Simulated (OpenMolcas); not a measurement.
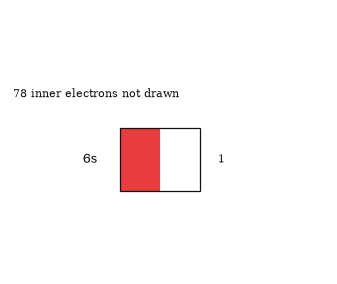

Figure 1. The outer shells of the leading configuration of the lowest level: a box for each of the 2l + 1 orbitals, shaded by the share of the shell that is filled, with the electron count at the right.

**Multiconfigurational calculation, with input and output: Bi⁴⁺**

System: Bi⁴⁺.
Method: state-averaged SS-RASPT2, IPEA shift 0.1, imaginary shift 0.5 hartree, closed shells 4f 5s 5p 5d correlated, active space 1 electron in the shells 6s 6p 6d; RAS3 6d with at most 1 electron, basis ANO-R3, X2C scalar Hamiltonian, spin-orbit coupling by RASSI with atomic mean-field integrals (OpenMolcas).

**The input**
```
&GATEWAY
Coord
1

Bi 0.0 0.0 0.0
Basis=ANO-R3
Group=XYZ
NoMove
AngMom=0.0 0.0 0.0
AMFI
&SEWARD
&RASSCF
FileOrb=start.orb
Symmetry=1
Spin=2
nActEl=1 0 0
Inactive=20 19
Ras2=1 3
CIRoot=1 1 1
SDav=1
CIMx=300
Iter=120 100
PrWF=0.3
OrbListing=Nothing
MaxOrb=0
Atom
>>> COPY $Project.JobIph JOBPRE
&RASSCF
FileOrb=start.orb
Symmetry=1
Spin=2
nActEl=1 0 1
Inactive=20 19
Ras2=1 3
Ras3=5 0
CIRoot=1 1 1
SDav=6
CIMx=300
Iter=120 100
PrWF=0.3
OrbListing=Nothing
MaxOrb=0
Thrs=2.0e-7 1.0e-1 5.0e-4
Atom
>>> COPY $Project.JobIph JOB001
&RASSCF
FileOrb=start.orb
Symmetry=2
Spin=2
nActEl=1 0 1
Inactive=20 19
Ras2=1 3
Ras3=5 0
CIRoot=3 3 1
SDav=3
CIMx=300
Iter=120 100
PrWF=0.3
OrbListing=Nothing
MaxOrb=0
Thrs=2.0e-7 1.0e-1 5.0e-4
Atom
>>> COPY $Project.JobIph JOB002
&RASSI
NrOfJobIphs=2 1 3
1
1 2 3
IphNames
JOB001
JOB002
EJob
SpinOrbit
DIPRint=1.0
SOCoupling=1000.0
Subsets=2
MEES
Property=10
'ANGMOM' 1 'ANGMOM' 2 'ANGMOM' 3 'MLTPL  1' 1 'MLTPL  1' 2 'MLTPL  1' 3
'AMFI' 1 'AMFI' 2 'AMFI' 3 'MLTPL  2' 6
SOProperty=3
'ANGMOM' 1 'ANGMOM' 2 'ANGMOM' 3
>>> COPY JOB001 $Project.JobIph
&CASPT2
Multistate=1 1
Frozen=14 9
IPEA=0.1
Imaginary=0.5
MaxIter=60
WThr=0.0 0.3 0.05
PrWF=0.5
NoMix
>>> COPY JOB002 $Project.JobIph
&CASPT2
Multistate=3 1 2 3
Frozen=14 9
IPEA=0.1
Imaginary=0.5
MaxIter=60
WThr=0.0 0.3 0.05
PrWF=0.5
NoMix
```

The file start.orb holds starting orbitals from an earlier step. A driver script formed the levels outside the program, from RASSI's spin-orbit matrix and the CASPT2 energies (for multi-state variants, the effective Hamiltonian), averaged over the components of each term or state. The log and the time are those of the CASPT2 step.

Hardware: 1 thread of Arm Neoverse V1, 24 GiB of memory available, shared host.

Launched with:
```bash
OMP_NUM_THREADS=1 MOLCAS_MEM=2252 MOLCAS_PROJECT=a pymolcas a.inp > a.log  # once for each step of the input, in one work folder
```

**Log (extracts)**
```
--- CASPT2 ---
Orbital specifications:
      -----------------------

      Symmetry species                           1   2
                                                ag  au
      Frozen orbitals                           14   9
      Inactive orbitals                          6  10
      Active orbitals                            6   3
      Secondary orbitals                        31  34
      Deleted orbitals                           0   0
      Number of basis functions                 57  56
Type of calculation                        SS-CASPT2
      Fock operator                              state-specific
      IPEA shift                                 0.10
      Real shift                                 0.00
      Imaginary shift                            0.50
      The input orbitals will be transformed to quasi-canonical
Reference energy:      -21526.1936698630
      E2 (Non-variational):      -0.8471318870
      Shift correction:          -0.0031924386
      E2 (Variational):          -0.8503243256
      Total energy:          -21527.0439941887
      Residual norm:              0.0000003037
      Reference weight:           0.91911
      Contributions to the CASPT2 correlation energy
      Active & Virtual Only:          0.0000000000
      One Inactive Excited:          -0.0787897632
      Two Inactive Excited:          -0.7683421238
::    CASPT2 Root  1     Total energy: -21527.04399419
--- CASPT2 ---
Orbital specifications:
      -----------------------

      Symmetry species                           1   2
                                                ag  au
      Frozen orbitals                           14   9
      Inactive orbitals                          6  10
      Active orbitals                            6   3
      Secondary orbitals                        31  34
      Deleted orbitals                           0   0
      Number of basis functions                 57  56
Type of calculation                        MS-CASPT2
      Fock operator                              state-specific
      IPEA shift                                 0.10
      Real shift                                 0.00
      Imaginary shift                            0.50
      The input orbitals will be transformed to quasi-canonical
Reference energy:      -21525.7184969739
      E2 (Non-variational):      -0.8268916208
      Shift correction:          -0.0033724329
      E2 (Variational):          -0.8302640537
      Total energy:          -21526.5487610276
      Residual norm:              0.0000001481
      Reference weight:           0.92092
      Contributions to the CASPT2 correlation energy
      Active & Virtual Only:          0.0000000000
      One Inactive Excited:          -0.0574087359
      Two Inactive Excited:          -0.7694828849
Reference energy:      -21525.7184969739
      E2 (Non-variational):      -0.8268916208
      Shift correction:          -0.0033724329
      E2 (Variational):          -0.8302640537
      Total energy:          -21526.5487610276
      Residual norm:              0.0000001481
      Reference weight:           0.92092
      Contributions to the CASPT2 correlation energy
      Active & Virtual Only:          0.0000000000
      One Inactive Excited:          -0.0574087359
      Two Inactive Excited:          -0.7694828849
::    CASPT2 Root  1     Total energy: -21526.54876103
::    CASPT2 Root  2     Total energy: -21526.54876103
::    CASPT2 Root  3     Total energy: -21526.54876103
::    MS-CASPT2 Root  1     Total energy: -21526.54876103
::    MS-CASPT2 Root  2     Total energy: -21526.54876103
::    MS-CASPT2 Root  3     Total energy: -21526.54876103
```

**Spin-orbit levels, grouped by J and assigned**

```tsv
Configuration	Level	E (cm⁻¹)	LS purity (%)	Landé g
6s	²S₁/₂	0	100	2.002
6p	²P°₁/₂	93,810	100	0.666
6p	²P°₃/₂	116,100	100	1.334
```

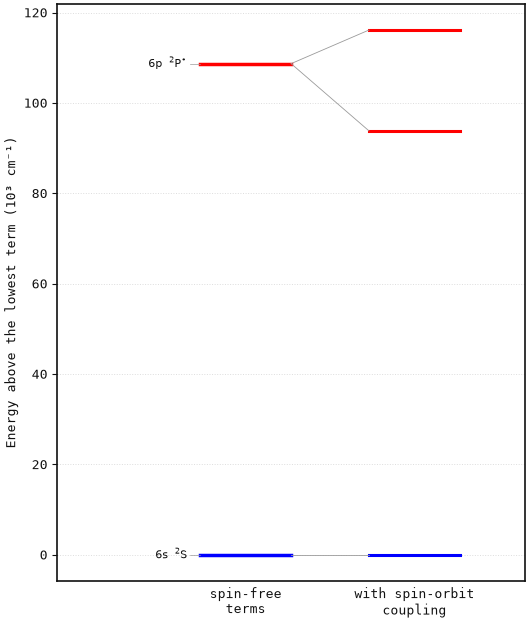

Figure 2. Terms of Bi V (Bi⁴⁺) without and with spin-orbit coupling; the J values are left off. 6s ²S (at 0) gives the one level J = 1/2; 6p ²P° (at 109,000 cm⁻¹) splits over 22,300 cm⁻¹ into J = 1/2, 3/2 from the bottom up (normal). The ground level lies 0 below the lowest term.

**Summary**

| quantity | value |
| --- | --- |
| outcome | converged |
| lowest level | 6s ²S₁/₂ |
| first excited level | 6p ²P°₁/₂, 93,805 cm⁻¹ |
| energy of the lowest spin-free term | −21527.04399 hartree |
| energy of the lowest spin-orbit level | −21527.04399 hartree |
| CASPT2 correlation energy | −0.8503 hartree |
| largest spread among components of a term | 0.0 cm⁻¹ |
| lowest reference weight | 0.919 |
| wall time | 5.4 s |

**Remarks**

The run is of multi-state type; this report uses its single-state energies. Caveats: extra active shells serve correlation only, their own levels not computed; spin-orbit splittings of 6p ions too small.
